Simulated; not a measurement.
**Bi2Se3 (Paraguanajuatite): given cell or relaxed cell?**

How far does the choice of cell move the gap? The case is Bi2Se3 (Paraguanajuatite).

Calculated with an electronic-structure code; PBE, HSE06 and G0W0, plane waves, PAW.

**The experiments to reproduce.**

- Gap 220 ± 5 meV: direct gap from earlier experiment; luminescence, transmission and magneto-transport; 10 K; bulk crystal (quoted in “Interband absorption edge in topological insulators Bi2(Te1-xSex)3”, 2017, arxiv:1711.08177).

- Gap 0.215 ± 0.005 eV: optical energy gap (paper prints 0.215 +/- 5 meV, read as 0.215 eV +/- 5 meV); optical measurement; bulk crystal (n-type Bridgman-grown crystals) (“Hyperfine coupling and spin polarization in the bulk of the topological insulator Bi2Se3”, 2014, arxiv:1407.1040).

- Gap 0.35 eV: direct optical gap from Tauc plot; FTIR absorption; film on Al2O3 (001) (“Structural, Optical, Electrical, and Thermoelectric Properties of Bi2Se3 Films Deposited at a High Se/Bi Flow Rate”, 2023, pmc:10609111).

- Gap 0.47 eV: direct optical gap from (ahv)^2 versus hv plot; optical absorption; film (n-type MBE film on sapphire, about 1e17 cm-3 electrons) on Al2O3 (001) (“Epitaxial Growth of Bi2Se3 Infrared Transparent Conductive Film and Heterojunction Diode by Molecular Beam Epitaxy”, 2022, pmc:8822219).

## 1. Starting point

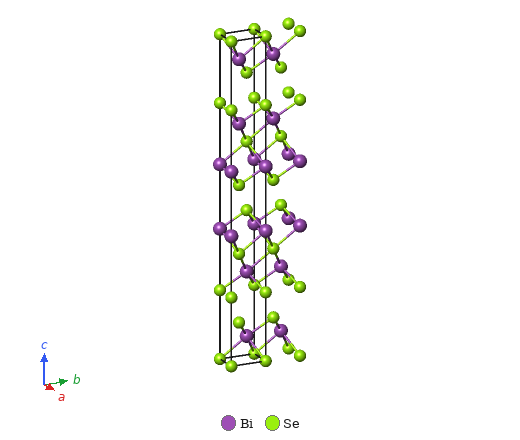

Start, viewed slightly off an axis; bismuth purple, selenium green. 1×2×1 cells are drawn. This picture shows the conventional cell, with its axes. Bonds to atoms that aren't drawn are left out. Some periodic images of atoms are drawn too.

The cell and positions come from the Crystallography Open Database and are kept as given unless a step says otherwise. Spin-orbit coupling is left out unless a step names it. The default PAW set here is soft_2. Its files were made with PBE.

## 2. PBE bands at the given cell

The cheap functional maps the bands first; the places of the edges decide which points the dearer methods must see.

This step: DFT, PBE, plane waves, PAW.

input.yaml reads:

```yaml
crystal:
  lattice:
    - [2.0715, 1.1959810826, 9.5453333333]
    - [-2.0715, 1.1959810826, 9.5453333333]
    - [0.0, -2.3919621653, 9.5453333333]
  atoms:
    - { symbol: Bi, position: [0.4008, 0.4008, 0.4008] }
    - { symbol: Bi, position: [0.5992, 0.5992, 0.5992] }
    - { symbol: Se, position: [0.0, 0.0, 0.0] }
    - { symbol: Se, position: [0.2117, 0.2117, 0.2117] }
    - { symbol: Se, position: [0.7883, 0.7883, 0.7883] }
kpoints:
  mp_grid: { grid: [6, 6, 6] }
  band_path:
    path:
      - [[0.0, 0.0, 0.0], [0.5, 0.5, 0.5], [0.82286747, 0.17713253, 0.5]]
      - [[0.5, -0.17713253, 0.17713253], [0.5, 0.0, 0.0], [0.0, 0.0, 0.0], [0.33856627, -0.33856627, 0.0]]
      - [[0.66143373, 0.0, 0.33856627], [0.5, 0.0, 0.5], [0.0, 0.0, 0.0]]
    npoints: 10
hamiltonian:
  xc: pbe
scf:
  occupations: { method: fermi_dirac, width: 0.02 }
  n_extra_bands: 5
output:
  eigenvalues: true
  forces: true
  stress: true
  write_density: true
  write_potential: true
  elf: true
  volumetric_format: npy
```

Launch:

```
$ dft run input.yaml --threads 3 --pin off --max-ram 92160MiB --backend cuda --events-out ev --progress --plain --runs-dir out --devices 1 --max-vram 13GiB
```

Numbers of over 12 decimals in the logs are rounded to 6 here.

Log:

```text
basis.fft_grid_basis auto: the FFT boxes are laid along the combinations [[1, -1, 0], [0, 1, 0], [0, -1, 1]] of the cell's own vectors, 4.143, 9.840 and 4.143 Å long. The dense box has 30×72×30 points. Along the cell's own vectors, as sized, it would have 72×72×72, 5.76 times as many. Of the 12 symmetry operations that the crystal satisfies within crystal.symmetry.tolerance (time reversal apart; of a slab, those that [...]
scf.n_extra_bands = 5 over 39 filled bands (N_el = 78.0): the run solves 44 bands
GPUs: using 1 of 1 available (devices: 1).
Engine: dft, x86_64-unknown-linux-gnu
Pseudopotentials: kind: paw
Pseudopotential: Bi, paw, valence charge 15, recommended cutoff 420 eV (normal), Bi.paw
Pseudopotential: Se, paw, valence charge 16, recommended cutoff 420 eV (normal), Se.paw
Functional definition: PBE
  parameter kappa = 0.804
  parameter beta = 0.066725
  exchange = pbe_x(kappa = kappa, mu = beta*pi^2/3)
  correlation = pbe_c(beta = beta)
device memory: the entry about to start is reckoned to put 2.5 GiB on a device that reports 39.7 GiB free (of which the cap on the GPU budget leaves the run 13.0 GiB)
GPU FFT provider: cuFFT
GPU libraries: cuBLAS 13.8.2, cuFFT 12.4.0, cuSOLVER 12.3.4
Crystal: 5 atoms, lattice volume = 141.890 Å³
Basis set: ecut = 420 eV, 2743 PW (Γ), FFT grids on a1−a2, a2, −a2+a3, exchange–correlation on 60×144×60 points (8 copies of the dense FFT grid, shifted against one another)
Bands: 44, of which v1, the nominal top of the filled ones, is band 39 counted from 1 (38 counted from 0)
Symmetry: 12 space group operations
Space group: R-3m (ITA 166), of the structure as read, at distance tolerance 5.2e-5 Å
k-points: 32 of 216
Non-local potential: Bi, projectors of the file, l = 0: 2, l = 1: 2, l = 2: 2, l = 3: 2
Non-local potential: Se, projectors of the file, l = 0: 2, l = 1: 2, l = 2: 3, l = 3: 1
PAW form: soft (Blöchl's): semilocal exchange-correlation on the pseudo side does not see the compensation charge
PAW one-centre angular grid: Bi, 590 points (default); XC on 64 Gauss nodes
PAW one-centre angular grid: Se, 590 points (default); XC on 64 Gauss nodes
Initial density: superposition of atomic densities (neutral atoms: chi_scale 0, normalization atom), corrected by the library's trained network
Initial wavefunctions: pseudopotential atomic-orbital guess
GPU buffer pool allocated for 64800 grid points (all kernels)
GPU transforms: local potential and band sums: pruned to the plane-wave sphere, on 27×72×27
Functional: x = pbe(κ = 0.804, μ = 0.219515), c = pbe(β = 0.066725)
SCF iter   1: F=—  HF=-41202.214555 eV  |F-HF|=—  |Δ(HF+E_count)|=         —  Δρ=1.23e-3  dr2=3.97e-3  ethr=1.77e-3  ⟨swp⟩=8.2  Hψ=5775  notcnv=0
preconditioner: auto → Resta (q_TF=auto, 2.469 Å⁻¹)  ε∞=4.9  [insulator: Δε(μ)=0.207 eV  Ē_g=8.394 eV  σ=0.020 eV  W_gap=0.99  n_scr=36 (ndim 8)  ℏωp=16.5 eV  f_vac=0.033  D(μ)=0.01/eV (n_scr^D=0)  ε∞_Penn≈4.9]
SCF iter   2: F=—  HF=-41202.214233 eV  |F-HF|=—  |Δ(HF+E_count)|=   3.22e-4  Δρ=6.27e-4  dr2=5.69e-4  ethr=5.09e-6  ⟨swp⟩=2.2  Hψ=3064  notcnv=0
SCF iter   3: F=—  HF=-41202.214408 eV  |F-HF|=—  |Δ(HF+E_count)|=   1.75e-4  Δρ=3.02e-4  dr2=1.39e-4  ethr=7.30e-7  ⟨swp⟩=2.0  Hψ=1696  notcnv=0
SCF iter   4: F=—  HF=-41202.214531 eV  |F-HF|=—  |Δ(HF+E_count)|=   1.22e-4  Δρ=8.09e-5  dr2=1.44e-5  ethr=1.78e-7  ⟨swp⟩=2.1  Hψ=2332  notcnv=0
SCF iter   5: F=—  HF=-41202.214671 eV  |F-HF|=—  |Δ(HF+E_count)|=   1.40e-4  Δρ=3.03e-5  dr2=1.80e-6  ethr=1.85e-8  ⟨swp⟩=2.0  Hψ=2656  notcnv=0
SCF iter   6: F=—  HF=-41202.214672 eV  |F-HF|=—  |Δ(HF+E_count)|=   1.41e-6  Δρ=1.25e-5  dr2=4.00e-7  ethr=2.31e-9  ⟨swp⟩=2.0  Hψ=2657  notcnv=0
SCF iter   7: F=-41202.214673 eV  HF=-41202.214673 eV  |F-HF|=1.64e-9  |Δ(HF+E_count)|=   3.45e-7  Δρ=4.34e-6  dr2=3.71e-8  ethr=1.28e-10  ⟨swp⟩=10.1  Hψ=12879  notcnv=0
SCF 1 converged in 7 iterations: F = -41202.214673 eV  dr2 = 3.71e-8
[...]
device memory: the entry about to start is reckoned to put 2.4 GiB on a device that reports 40.7 GiB free (of which the cap on the GPU budget leaves the run 13.0 GiB)
NSCF: frozen V_eff on 73 k-points
SCF converged after 7 iterations
Free energy (F): -41202.214673 eV
Harris-Foulkes:  -41202.214673 eV  (|F-HF|=1.64e-9)
Internal energy: -41202.214663 eV  (E = F + TS)
E sigma→0 (E₀):  -41202.214668 eV
Entropy (-TS):   -0.000010 eV (-0.002 meV/atom)
Fermi energy:    9.187559 eV
--- Per-component energies (eV) ---
  E_band       = -1339.063194
  E_kinetic    = 957.905817
  E_local      = -10358.456144  (includes V_loc(G=0)·N_el)
  E_nonlocal   = -663.305048
  E_hartree    = 4612.156936
  E_xc         = -617.050118
  E_vxc        = -584.942235  (∫ρ·V_xc dr)
  E_paw        = -27059.086883  (= ΣΔE_a)
  E_vpaw       = 85.419945  (= ΣTr[D̂ρ^β])
  E_aug_tail   = -0.002644  (compensation charges beyond the density's cutoff)
  E_ewald      = -8074.376580
  E_smearing   = -0.000010  (= −TS)
  E_closure    = -0.000000  (closes the sum)
  Σ components = -41202.214673   (vs F -41202.214673, Δ=0.00e0)
--- Forces (eV/Å), atoms counted from 1 ---
  atom   1  Bi    -0.00000000     0.00000000    -0.18112154
  atom   2  Bi     0.00000000    -0.00000000     0.18112154
  atom   3  Se    -0.00000000    -0.00000000     0.00000000
  atom   4  Se     0.00000000     0.00000000    -0.17576207
  atom   5  Se     0.00000000    -0.00000000     0.17576207
  max |Σ_I F_I| component: 5.55e-17 eV/Å
--- Stress (GPa, compression-positive) ---
        2.508719       0.000000       0.000000
        0.000000       2.508719      -0.000000
        0.000000      -0.000000       2.556973
  P = ⅓ Tr σ = 2.5248 GPa (25.248 kbar)
--- Band table (eV; the first three rows and the last of 32) ---
  k-point 0: bands = [... 35 lower, 7.2058, 7.8639, 7.8639, 9.0773, 9.2978, 10.4746, 10.4746, 11.2059, ... 1 higher]
  k-point 1: bands = [... 35 lower, 7.7644, 7.7820, 7.9868, 8.3989, 10.4344, 10.8545, 11.1553, 11.2793, ... 1 higher]
  k-point 2: bands = [... 35 lower, 6.6721, 7.6133, 7.8444, 8.5138, 10.1080, 11.1525, 11.4323, 12.1230, ... 1 higher]
  k-point 31: bands = [... 35 lower, 7.5400, 7.6952, 7.6952, 8.6247, 9.7108, 10.7820, 10.7820, 11.1387, ... 1 higher]
```

Elapsed: 18 s, on 1 × NVIDIA H100 80GB HBM3 (shared by 6 runs) with 3 threads of AMD EPYC 7R13 (Zen 3), shared host; peak memory 1 GiB; 18 s of CPU time.

This step gave:

```
pressure             : 2.525 GPa
filled bands         : 39
gap                  : 0.2205 eV
valence top at       : Γ
conduction bottom at : Γ
least direct gap     : 0.2205 eV
```

The gap is direct, at Γ.

## 3. Relaxing cell and ions

Gaps follow bond lengths, so the structure is brought to rest first.

This step: DFT, PBE-D3(BJ), plane waves, PAW.

input.yaml reads:

```yaml
crystal:
  lattice:
    - [2.0715, 1.1959810826, 9.5453333333]
    - [-2.0715, 1.1959810826, 9.5453333333]
    - [0.0, -2.3919621653, 9.5453333333]
  atoms:
    - { symbol: Bi, position: [0.4008, 0.4008, 0.4008] }
    - { symbol: Bi, position: [0.5992, 0.5992, 0.5992] }
    - { symbol: Se, position: [0.0, 0.0, 0.0] }
    - { symbol: Se, position: [0.2117, 0.2117, 0.2117] }
    - { symbol: Se, position: [0.7883, 0.7883, 0.7883] }
kpoints:
  mp_grid: { grid: [6, 6, 6] }
hamiltonian:
  xc: pbe
  dispersion: d3bj
scf:
  occupations: { method: fermi_dirac, width: 0.02 }
relax:
  f_tol: 0.01
  max_steps: 60
  cell: {}
output:
  write_density: true
  write_potential: true
  elf: true
  volumetric_format: npy
```

Log:

```text
[...]
GPUs: using 1 of 1 available (devices: 1).
[...]
GPU FFT provider: cuFFT
GPU libraries: cuBLAS 13.8.2, cuFFT 12.4.0, cuSOLVER 12.3.4
Crystal: 5 atoms, lattice volume = 141.890 Å³
Basis set: ecut = 420 eV, 2743 PW (Γ), FFT grids on a1−a2, a2, −a2+a3, exchange–correlation on 60×144×60 points (8 copies of the dense FFT grid, shifted against one another)
Bands: 47, of which v1, the nominal top of the filled ones, is band 39 counted from 1 (38 counted from 0)
Symmetry: 12 space group operations
[...]
k-points: 32 of 216
[...]
GPU buffer pool allocated for 64800 grid points (all kernels)
[...]
SCF iter   1: F=—  HF=-41204.217101 eV  |F-HF|=—  |Δ(HF+E_count)|=         —  Δρ=1.24e-3  dr2=3.83e-3  ethr=1.77e-3  ⟨swp⟩=10.2  Hψ=6845  notcnv=0
[...]
SCF iter   7: F=-41204.217285 eV  HF=-41204.217285 eV  |F-HF|=1.51e-8  |Δ(HF+E_count)|=   4.02e-7  Δρ=4.37e-6  dr2=3.50e-8  ethr=1.28e-10  ⟨swp⟩=10.0  Hψ=13384  notcnv=0
SCF 1 converged in 7 iterations: F = -41204.217285 eV  dr2 = 3.50e-8
[...]
relax step   1: F+E_penalty+E_count = -41204.21728465 eV  Δ(F+E_penalty+E_count) = +0.000e0 eV  max|allowed force component| = 1.887e-1 eV/Å  Δτ_max = 0.0000 Å  P = +0.165 GPa  Ω = 141.890 Å³  (7 SCF iters, dr2 threshold 1.00e-7 eV, accepted)
[...]
relax step   2: F+E_penalty+E_count = -41204.21380368 eV  Δ(F+E_penalty+E_count) = +3.481e-3 eV  max|allowed force component| = 2.930e-1 eV/Å  Δτ_max = 0.0377 Å  P = -0.401 GPa  Ω = 141.400 Å³  energy of the carried Pulay correction = +6.965e-5 eV  (7 SCF iters, dr2 threshold 5.00e-7 eV, rejected (line search))
[...]
relax step   4: F+E_penalty+E_count = -41204.22321603 eV  Δ(F+E_penalty+E_count) = -7.637e-4 eV  max|allowed force component| = 2.695e-3 eV/Å  Δτ_max = 0.0167 Å  P = -0.008 GPa  Ω = 140.940 Å³  energy of the carried Pulay correction = +1.354e-4 eV  (6 SCF iters, dr2 threshold 5.35e-8 eV, accepted)
[...]
relax step   6: F+E_penalty+E_count = -41204.22318112 eV  Δ(F+E_penalty+E_count) = +1.510e-4 eV  max|allowed force component| = 4.054e-3 eV/Å  Δτ_max = 0.0000 Å  P = -0.001 GPa  Ω = 140.834 Å³  stress off target by 1.55e-2 GPa  SCF on the basis re-selected at this cell (its energy is not comparable with the rows above)  (6 SCF iters)
basis re-selected at this cell: Δ(F+E_penalty+E_count) = +1.510e-4 eV, ΔP = +0.000 GPa vs the last step (what re-selecting the basis moved, of the pressure what is left beyond the Pulay correction that the steps carried, after the strain that the cell walked since its last selection, with what the two solves' SCF thresholds leave and, on support functions, any second-order correction that the steps lacked; it is no m [...]
SCF converged after 6 iterations
Free energy (F): -41204.223181 eV
[...]
Internal energy: -41204.223149 eV  (E = F + TS)
E sigma→0 (E₀):  -41204.223165 eV
Entropy (-TS):   -0.000032 eV (-0.006 meV/atom)
Fermi energy:    9.325247 eV
[...]
--- Forces (eV/Å), atoms counted from 1 ---
  atom   1  Bi     0.00000000    -0.00000000     0.00405445
  atom   2  Bi    -0.00000000     0.00000000    -0.00405445
  atom   3  Se     0.00000000     0.00000000     0.00000000
  atom   4  Se     0.00000000    -0.00000000     0.00346437
  atom   5  Se    -0.00000000     0.00000000    -0.00346437
  max |Σ_I F_I| component: 8.67e-19 eV/Å
--- Stress (GPa, compression-positive) ---
        0.006847       0.000000      -0.000000
        0.000000       0.006847       0.000000
       -0.000000       0.000000      -0.015507
  P = ⅓ Tr σ = -0.0006 GPa (-0.006 kbar)
--- Band table (eV; the first three rows and the last of 32) ---
  k-point 0: bands = [... 35 lower, 7.3373, 7.9903, 7.9903, 9.2440, 9.4065, 10.5450, 10.5450, 11.3582, ... 4 higher]
  k-point 1: bands = [... 35 lower, 7.8493, 7.8677, 8.1080, 8.5225, 10.6008, 10.9553, 11.2556, 11.4065, ... 4 higher]
  k-point 2: bands = [... 35 lower, 6.7400, 7.7208, 7.9692, 8.6527, 10.2315, 11.1949, 11.5192, 12.2665, ... 4 higher]
  k-point 31: bands = [... 35 lower, 7.6693, 7.7626, 7.7626, 8.6964, 9.9320, 10.8915, 10.8915, 11.2447, ... 4 higher]
--- Relaxed structure (5 steps of the walk, 4 accepted, 1 SCFs on fresh bases) ---
  F+E_penalty+E_count = -41204.22318112 eV   max|allowed force component| = 4.054e-3 eV/Å   (the final SCF, on the basis selected at the relaxed cell)
  cell:  # Å, volume = 140.8335 Å³
    - [2.071119, 1.195761, 9.477754]
    - [-2.071119, 1.195761, 9.477754]
    - [0, -2.391522, 9.477754]
  atoms:
    - { symbol: Bi, position: [0.400861, 0.400861, 0.400861] }
    - { symbol: Bi, position: [0.599139, 0.599139, 0.599139] }
    - { symbol: Se, position: [0, 0, 0] }
    - { symbol: Se, position: [0.210376, 0.210376, 0.210376] }
    - { symbol: Se, position: [0.789624, 0.789624, 0.789624] }
```

It took 26 s on 1 × NVIDIA H100 80GB HBM3 (shared by 6 runs) with 3 threads; peak memory 1 GiB.

Step by step:

```
step  energy less that of the first step (eV)  largest force component (eV/Å)  pressure (GPa)  volume (Å³)
   1                                   0.0000                          0.1887            0.17       141.89
   2                                   0.0035                          0.2930           -0.40       141.40
   3                                  -0.0052                          0.0293           -0.05       141.57
   4                                  -0.0059                          0.0027           -0.01       140.94
   5                                  -0.0060                          0.0041            0.00       140.83
  6*                                  -0.0059                          0.0041            0.00       140.83
```

Relaxation steps marked * repeat the geometry before them on a plane-wave basis chosen anew for their cell, so energy and pressure can jump there. Relaxation step 2 was tried and not accepted.

Forces are held to the 12 operations that the run works with; a distortion that breaks them can't arise in this run.

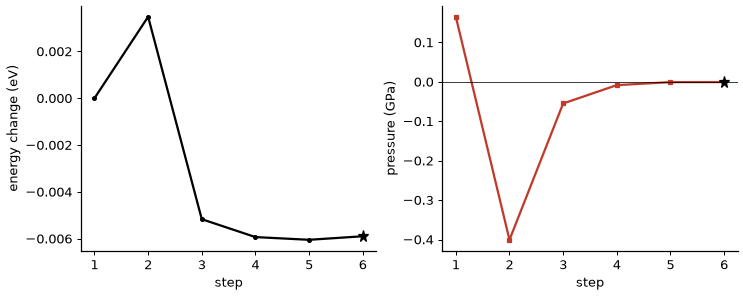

Energy and pressure along the relaxation. Stars mark steps on a basis chosen anew.

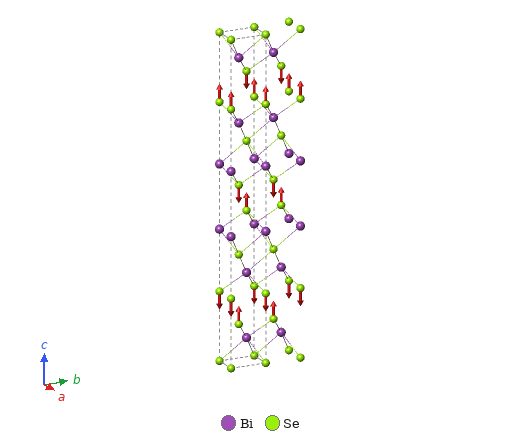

Displacements in the relaxation, exaggerated, measured against the changing cell; the longest in the cell stands for 0.04 Å. Bonds to atoms that aren't drawn are left out. 1×2×1 conventional cells are drawn. Some periodic images of atoms are drawn too.

```
conventional cell, symmetrised  before   after  change
                         a (Å)   4.143   4.142  -0.0 %
                         b (Å)   4.143   4.142  -0.0 %
                         c (Å)  28.636  28.433  -0.7 %
              volume (Å³/atom)   28.38   28.17  -0.7 %
```

The atoms that moved most (Å, as changes of fractional coordinates times the final cell):

```
atom     dx     dy      dz  length
 Se4  0.000  0.000  -0.038   0.038
 Se5  0.000  0.000   0.038   0.038
```

The relaxed structure:

```xyz
5
Lattice="2.0711 1.1958 9.4778 -2.0711 1.1958 9.4778 0.0000 -2.3915 9.4778" Properties=species:S:1:pos:R:3 pbc="T T T"
Bi    0.0000    0.0000   11.3978
Bi    0.0000    0.0000   17.0355
Se    0.0000    0.0000    0.0000
Se    0.0000    0.0000    5.9817
Se    0.0000    0.0000   22.4516
```

## 4. PBE at the relaxed cell

This step: DFT, PBE, plane waves, PAW.

input.yaml reads:

```yaml
crystal:
  lattice:
    - [2.0711187312, 1.195760957, 9.4777535722]
    - [-2.0711187312, 1.195760957, 9.4777535722]
    - [0.0, -2.391521914, 9.4777535722]
  atoms:
    - { symbol: Bi, position: [0.4008608116, 0.4008608116, 0.4008608116] }
    - { symbol: Bi, position: [0.5991391884, 0.5991391884, 0.5991391884] }
    - { symbol: Se, position: [0.0, 0.0, 0.0] }
    - { symbol: Se, position: [0.2103755828, 0.2103755828, 0.2103755828] }
    - { symbol: Se, position: [0.7896244172, 0.7896244172, 0.7896244172] }
kpoints:
  mp_grid: { grid: [6, 6, 6] }
  band_path:
    path:
      - [[0.0, 0.0, 0.0], [0.5, 0.5, 0.5], [0.82286747, 0.17713253, 0.5]]
      - [[0.5, -0.17713253, 0.17713253], [0.5, 0.0, 0.0], [0.0, 0.0, 0.0], [0.33856627, -0.33856627, 0.0]]
      - [[0.66143373, 0.0, 0.33856627], [0.5, 0.0, 0.5], [0.0, 0.0, 0.0]]
    npoints: 10
hamiltonian:
  xc: pbe
scf:
  occupations: { method: fermi_dirac, width: 0.02 }
  n_extra_bands: 5
output:
  eigenvalues: true
  forces: true
  stress: true
```

Log:

```text
[...]
GPUs: using 1 of 1 available (devices: 1).
[...]
GPU FFT provider: cuFFT
GPU libraries: cuBLAS 13.8.2, cuFFT 12.4.0, cuSOLVER 12.3.4
Crystal: 5 atoms, lattice volume = 140.834 Å³
Basis set: ecut = 420 eV, 2713 PW (Γ), FFT grids on a1−a3, a2−a3, a3, exchange–correlation on 60×60×144 points (8 copies of the dense FFT grid, shifted against one another)
[...]
k-point 0: bands = [... 35 lower, 7.3374, 7.9903, 7.9903, 9.2440, 9.4065, 10.5450, 10.5450, 11.3582, ... 1 higher]
  k-point 1: bands = [... 35 lower, 7.8493, 7.8677, 8.1080, 8.5225, 10.6008, 10.9553, 11.2556, 11.4065, ... 1 higher]
  k-point 2: bands = [... 35 lower, 6.7400, 7.7209, 7.9693, 8.6527, 10.2314, 11.1949, 11.5192, 12.2665, ... 1 higher]
  k-point 31: bands = [... 35 lower, 7.6693, 7.7626, 7.7626, 8.6964, 9.9320, 10.8915, 10.8915, 11.2447, ... 1 higher]
[key lines of the parts left out:]
SCF converged after 7 iterations
Free energy (F): -41202.204398 eV
Fermi energy:    9.325229 eV
P = ⅓ Tr σ = 2.3912 GPa (23.912 kbar)
```

Run time: 12 s. Hardware: 1 × NVIDIA H100 80GB HBM3 (shared by 6 runs) with 3 threads; peak memory 0.94 GiB.

This step gave:

| Quantity | Value |
| --- | --- |
| pressure | 2.391 GPa |
| gap | 0.1625 eV |
| valence top at | Γ |
| conduction bottom at | Γ |
| least direct gap | 0.1625 eV |

The gap is direct, at Γ.

(Part 1 of 2 ends here.)

[Paths, hosts, dates, memory and timing lines, banners, echoed tables and standing remarks are left out of the program output.]

[Logs are printed without paths, hosts, clocks, repeated set-up lines and the standing remarks that a program may print on its own settings, such as how far it seeks lower states.]

[Runs of the session that timed out or met a known fault of the program may be left out.]

[Cells called generated may have been cut or substituted from an entry of the Crystallography Open Database or the Materials Project.]

[Hosts, paths, dates, database ids (printed as entryN), source tags and the programs' standing remarks are cut or masked in the printed files.]
